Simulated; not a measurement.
# C₂H₃ClSSi: single points with varied inputs, part 2 of 2

Gaussian basis; the settings change from run to run. The steps go on from the part before.

### 7 B3LYP/def2-TZVPP

Options: charge +1, multiplicity 2, atoms shaken by 0.03 Å, density fitting with cc-pVTZ-jkfit, D3(BJ) with three-body dispersion.

File in.yaml:

```yaml
crystal:
  periodic: [false, false, false]
  atoms:
    - {symbol: Cl, position_ang: [-2.353226, 0.901230, 0.721672]}
    - {symbol: Si, position_ang: [-0.463112, 1.168553, 0.094628]}
    - {symbol: C, position_ang: [0.369888, -0.491378, -0.070706]}
    - {symbol: C, position_ang: [0.568884, -1.728840, 0.001485]}
    - {symbol: S, position_ang: [2.062807, -0.987700, -0.592076]}
    - {symbol: H, position_ang: [0.301726, 1.948504, 1.068315]}
    - {symbol: H, position_ang: [-0.487420, 1.793020, -1.267857]}
    - {symbol: H, position_ang: [0.151686, -2.699691, 0.166748]}
basis:
  gaussian: {orbitals: def2-TZVPP, fitting: {mean_field: cc-pVTZ-jkfit}}
total_charge: 1
magnetization: {spin_polarized: true, initial_magnetization: 1}
hamiltonian: {xc: {name: B3LYP}, dispersion: d3bjatm}
output: {forces: true}
```

Run with:

```console
dft run in.yaml --threads 2 --pin off --events-out ev --progress --plain --max-ram 4352MiB
```

Standard output, cut to the lines that bear on the results:

```text
Functional definition: B3LYP
  name "B3LYP"
  cite "Stephens, Devlin, Chabalowski & Frisch, J. Phys. Chem. 98, 11623 (1994) doi:10.1021/j100096a001"
  cite "Becke, Phys. Rev. A 38, 3098 (1988) doi:10.1103/PhysRevA.38.3098"
  cite "Lee, Yang & Parr, Phys. Rev. B 37, 785 (1988) doi:10.1103/PhysRevB.37.785"
  cite "Vosko, Wilk & Nusair, Can. J. Phys. 58, 1200 (1980) doi:10.1139/p80-159"
[...]
611 factors; integrals over basis functions are off by at most 1.4e0 eV
[...]
mean field -33352.64822262 eV, -1225.6872149442 hartree, gradient 3.2e-5 eV, S^2 0.754208; 0 other end points of the search recorded, 0 dependent functions left out
[...]
reference -33352.64851404 eV, -1225.6872256537 hartree; 31, 30 occupied and 199, 200 virtual orbitals, 611 factors
Total energy: -33353.08662419 eV, -1225.7033259050 hartree
Atom 0 at    -2.353226     0.901230     0.721672 Å, force    -0.233248    -0.286441     0.148511 eV/Å
Atom 1 at    -0.463112     1.168553     0.094628 Å, force    -0.624563     1.344833    -0.573929 eV/Å
Atom 2 at     0.369888    -0.491378    -0.070706 Å, force     0.222884     2.940410    -0.206857 eV/Å
Atom 3 at     0.568884    -1.728840     0.001485 Å, force     0.679052    -2.763391    -0.243833 eV/Å
Atom 4 at     2.062807    -0.987700    -0.592076 Å, force    -0.681567    -0.258124     0.289565 eV/Å
Atom 5 at     0.301726     1.948504     1.068315 Å, force     0.267779    -0.152052     0.053033 eV/Å
Atom 6 at    -0.487420     1.793020    -1.267857 Å, force     0.255527    -0.403902     0.395613 eV/Å
Atom 7 at     0.151686    -2.699691     0.166748 Å, force     0.114136    -0.421333     0.137898 eV/Å
Dipole moment:     0.903435    -0.722270    -0.233742 e Å
```

Run time: 8.5 s. Hardware: 2 threads of Arm Neoverse V1, shared host; peak memory 0.48 GiB.

Largest force 2.956 eV/Å, ⟨S²⟩ 0.754.

### 8 B2PLYP/aug-cc-pVTZ

Options: a grid of angular degree 11.

File in.yaml:

```yaml
crystal:
  periodic: [false, false, false]
  atoms:
    - {symbol: Cl, position_ang: [-2.379967, 0.898971, 0.713185]}
    - {symbol: Si, position_ang: [-0.453784, 1.166474, 0.070273]}
    - {symbol: C, position_ang: [0.351076, -0.461714, -0.088641]}
    - {symbol: C, position_ang: [0.538815, -1.728339, -0.069832]}
    - {symbol: S, position_ang: [2.087494, -1.027114, -0.617245]}
    - {symbol: H, position_ang: [0.284985, 1.973530, 1.064655]}
    - {symbol: H, position_ang: [-0.468029, 1.827454, -1.252156]}
    - {symbol: H, position_ang: [0.131409, -2.706162, 0.124161]}
basis:
  gaussian: {orbitals: aug-cc-pVTZ, final_grid: {core_spheres: 5, valence_spheres: 4, degree: 11}}
hamiltonian: {xc: {name: B2PLYP}}
output: {forces: true}
```

The command is unchanged.

Standard output, cut to the lines that bear on the results:

```text
Functional definition: B2PLYP
  name "B2PLYP"
  cite "Grimme, J. Chem. Phys. 124, 034108 (2006) doi:10.1063/1.2148954"
  cite "Becke, Phys. Rev. A 38, 3098 (1988) doi:10.1103/PhysRevA.38.3098"
  cite "Lee, Yang & Parr, Phys. Rev. B 37, 785 (1988) doi:10.1103/PhysRevB.37.785"
[...]
1767 factors; integrals over basis functions are off by at most 9.4e-4 eV
[...]
mean field -33340.34446910 eV, -1225.2350603423 hartree, gradient 2.1e-6 eV, S^2 0.000000; 0 other end points of the search recorded, 0 dependent functions left out
17 core orbitals not correlated: weight in the atoms' cores, before any rotation towards them, 1.000 or more for the frozen orbitals, at most 0.000 for the correlated occupied ones
reference -33340.34467389 eV, -1225.2350678682 hartree; 14, 14 occupied and 280, 280 virtual orbitals, 1767 factors
second order -26.90982327 eV of doubles, -0.00000000 eV of singles
[...]
Total energy: -33347.61032617 eV, -1225.5020756647 hartree
Atom 0 at    -2.379967     0.898971     0.713185 Å, force    -0.309128    -0.047114     0.103437 eV/Å
Atom 1 at    -0.453784     1.166474     0.070273 Å, force     0.297550     0.350927    -0.118780 eV/Å
Atom 2 at     0.351076    -0.461714    -0.088641 Å, force    -0.476643     0.110241     0.147868 eV/Å
Atom 3 at     0.538815    -1.728339    -0.069832 Å, force    -0.274341    -0.361985     0.111987 eV/Å
Atom 4 at     2.087494    -1.027114    -0.617245 Å, force     0.749110    -0.059767    -0.239657 eV/Å
Atom 5 at     0.284985     1.973530     1.064655 Å, force    -0.051987    -0.046376    -0.059019 eV/Å
Atom 6 at    -0.468029     1.827454    -1.252156 Å, force    -0.005775    -0.037455     0.083076 eV/Å
Atom 7 at     0.131409    -2.706162     0.124161 Å, force     0.071215     0.091530    -0.028911 eV/Å
Dipole moment:    -0.159058    -0.072371     0.056220 e Å
```

Run time: 38 s. Hardware: 2 threads of Arm Neoverse V1, shared host; peak memory 1.2 GiB.

Largest force 0.789 eV/Å, dipole 0.88 D.

### 9 PBE-QIDH/6-31G

This run has multiplicity 3, a point charge of 2.00 e beside it, the search for lower states set to full.

in.yaml: that of step 8 with these lines changed.

```diff
@@ -12,4 +12,6 @@
 basis:
-  gaussian: {orbitals: aug-cc-pVTZ, final_grid: {core_spheres: 5, valence_spheres: 4, degree: 11}}
-hamiltonian: {xc: {name: B2PLYP}}
+  gaussian: {orbitals: 6-31G, point_charges: [{charge: 2.00, position_ang: [5.462, -0.921, -0.310]}]}
+magnetization: {spin_polarized: true, initial_magnetization: 2}
+hamiltonian: {xc: {name: PBE-QIDH}}
+scf: {lower_state_search: full}
 output: {forces: true}
```

Launched as before.

Standard output, cut to the lines that bear on the results:

```text
Functional definition: PBE-QIDH
  name "PBE-QIDH"
  cite "Brémond, Sancho-García, Pérez-Jiménez & Adamo, J. Chem. Phys. 141, 031101 (2014) doi:10.1063/1.4890314"
  cite "Perdew, Burke & Ernzerhof, Phys. Rev. Lett. 77, 3865 (1996) doi:10.1103/PhysRevLett.77.3865"
[...]
770 factors; integrals over basis functions are off by at most 2.3e-4 eV
[...]
mean field -33321.17351349 eV, -1224.5305407182 hartree, gradient 8.5e-6 eV, S^2 2.021135; 10 other end points of the search recorded, 0 dependent functions left out
17 core orbitals not correlated: weight in the atoms' cores, before any rotation towards them, 1.000 or more for the frozen orbitals, at most 0.000 for the correlated occupied ones
reference -33321.17352448 eV, -1224.5305411221 hartree; 15, 13 occupied and 31, 33 virtual orbitals, 770 factors
second order -9.53530823 eV of doubles, -0.00000000 eV of singles
[...]
Total energy: -33324.35196056 eV, -1224.6473464936 hartree
Atom 0 at    -2.379967     0.898971     0.713185 Å, force    -2.198129    -0.166345     0.757795 eV/Å
Atom 1 at    -0.453784     1.166474     0.070273 Å, force     0.550145     0.818373    -0.417686 eV/Å
Atom 2 at     0.351076    -0.461714    -0.088641 Å, force    -5.913611     3.780295     1.395812 eV/Å
Atom 3 at     0.538815    -1.728339    -0.069832 Å, force    -0.192200    -1.937334     0.235323 eV/Å
Atom 4 at     2.087494    -1.027114    -0.617245 Å, force     8.478504    -2.012268    -1.428881 eV/Å
Atom 5 at     0.284985     1.973530     1.064655 Å, force     0.324026    -0.070691     0.137248 eV/Å
Atom 6 at    -0.468029     1.827454    -1.252156 Å, force     0.197178    -0.092918    -0.230241 eV/Å
Atom 7 at     0.131409    -2.706162     0.124161 Å, force     0.215957    -0.073924    -0.120225 eV/Å
Dipole moment:    -0.896131     0.043559     0.148112 e Å
```

Run time: 21 s. Hardware: 2 threads of Arm Neoverse V1, shared host.

Largest force 8.830 eV/Å, dipole 4.37 D, ⟨S²⟩ 2.021.

### 10 wB97M-V/def2-mTZVP

Options: atoms shaken by 0.03 Å, high accuracy.

File in.yaml:

```yaml
crystal:
  periodic: [false, false, false]
  atoms:
    - {symbol: Cl, position_ang: [-2.398480, 0.909482, 0.702091]}
    - {symbol: Si, position_ang: [-0.452853, 1.178205, 0.057639]}
    - {symbol: C, position_ang: [0.378363, -0.477386, -0.084931]}
    - {symbol: C, position_ang: [0.526874, -1.728014, -0.051876]}
    - {symbol: S, position_ang: [2.072192, -1.023175, -0.623718]}
    - {symbol: H, position_ang: [0.305016, 1.971355, 1.045693]}
    - {symbol: H, position_ang: [-0.468430, 1.773826, -1.292348]}
    - {symbol: H, position_ang: [0.121021, -2.696951, 0.104945]}
basis:
  gaussian: {orbitals: def2-mTZVP}
hamiltonian: {xc: {name: wB97M-V}}
accuracy: high
output: {forces: true}
```

The command is unchanged.

Standard output, cut to the lines that bear on the results:

```text
Functional definition: wB97M-V
  name "wB97M-V"
  cite "Mardirossian & Head-Gordon, J. Chem. Phys. 144, 214110 (2016) doi:10.1063/1.4952647"
  cite "Becke, J. Chem. Phys. 107, 8554 (1997) doi:10.1063/1.475007"
  cite "Vydrov & Van Voorhis, J. Chem. Phys. 133, 244103 (2010) doi:10.1063/1.3521275"
  # Of w^i u^j: cxij and so on, Table III.
[...]
  gx(w, u) = 1 - cx + cx01*u + cx10*w
  gss(w, u) = css00 + css04*u^4 + css10*w + css20*w^2 + css43*w^4*u^3
  gos(w, u) = cos00 + cos10*w + (cos20 + cos21*u)*w^2 + (cos60 + cos61*u)*w^6
[...]
      + integral(e_c_pw_mod_opposite_spin*gos(b97_w_opposite, b97_u_opposite)) + vv10(b, c)
2226 factors; integrals over basis functions are off by at most 1.6e-8 eV
427 factors; integrals over basis functions are off by at most 2.3e-9 eV
[...]
mean field -33355.74983920 eV, -1225.8011972514 hartree, gradient 5.9e-8 eV, S^2 0.000000; 0 other end points of the search recorded, 0 dependent functions left out
[...]
reference -33355.74984394 eV, -1225.8011974255 hartree; 31, 31 occupied and 82, 82 virtual orbitals, 2226 factors
Total energy: -33355.74984394 eV, -1225.8011974255 hartree
Atom 0 at    -2.398480     0.909482     0.702091 Å, force     0.113106     0.038332    -0.009919 eV/Å
Atom 1 at    -0.452853     1.178205     0.057639 Å, force     0.235102    -0.415225    -0.080548 eV/Å
Atom 2 at     0.378363    -0.477386    -0.084931 Å, force    -0.995312     1.764436     0.255654 eV/Å
Atom 3 at     0.526874    -1.728014    -0.051876 Å, force    -0.250689    -1.007277     0.044754 eV/Å
Atom 4 at     2.072192    -1.023175    -0.623718 Å, force     1.220736     0.036777    -0.394485 eV/Å
Atom 5 at     0.305016     1.971355     1.045693 Å, force    -0.146576    -0.024235    -0.136206 eV/Å
Atom 6 at    -0.468430     1.773826    -1.292348 Å, force     0.003302     0.023117     0.182699 eV/Å
Atom 7 at     0.121021    -2.696951     0.104945 Å, force    -0.179667    -0.415925     0.138051 eV/Å
Dipole moment:    -0.156740    -0.023115     0.049953 e Å
```

Wall time 64 s (2 threads of Arm Neoverse V1, shared host); peak memory 0.8 GiB.

Largest force 2.042 eV/Å, dipole 0.80 D.

### 11 The runs in one table

```
                level  charge  multiplicity               geometry  functions  energy (eV)   time
B2GP-PLYP/aug-cc-pVDZ       0             1                 scaled        154   -33339.423   19 s
  CAM-B3LYP/def2-SVPD      -1             2                relaxed        142   -33345.383   13 s
     SVWN5/cc-pVTZ-DK       0             3                relaxed        204   -33312.986   48 s
      SVWN5/def2-SVPD       0             1                relaxed        142   -33217.909  2.2 s
      B3LYP/def2-TZVP       0             3  relaxed, point charge        191   -33358.472   35 s
     B3LYP/def2-TZVPP       1             2                 shaken        230   -33353.087  8.5 s
   B2PLYP/aug-cc-pVTZ       0             1                relaxed        311   -33347.610   38 s
       PBE-QIDH/6-31G       0             3  relaxed, point charge         63   -33324.352   21 s
   wB97M-V/def2-mTZVP       0             1                 shaken        113   -33355.750   64 s
```

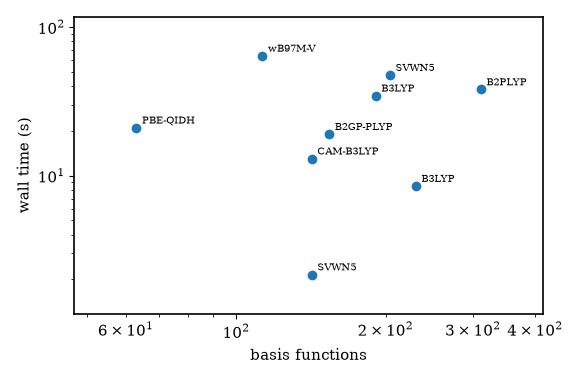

Wall time against the number of basis functions (shared host).

### 12 Results

What follows sums up all 2 parts.

| quantity | value |
| --- | --- |
| runs | 9 |
| quickest | SVWN5/def2-SVPD, 2.2 s |
| slowest | wB97M-V/def2-mTZVP, 64 s |
| spread of total energies, same state and geometry | 129.7 eV |

In words: wB97M-V/def2-mTZVP took 30 times as long as SVWN5/def2-SVPD. The jobs differ in tasks and options as well as level. Total energies at one charge and spin differ by 130 eV between levels, so only differences within one level mean anything. At the PBE0-D4/def2-TZVP geometry and in the same state, runs without warnings or point charges leave forces up to 0.79 eV/Å (B2PLYP/aug-cc-pVTZ), against 4.6 eV/Å where the atoms were moved.
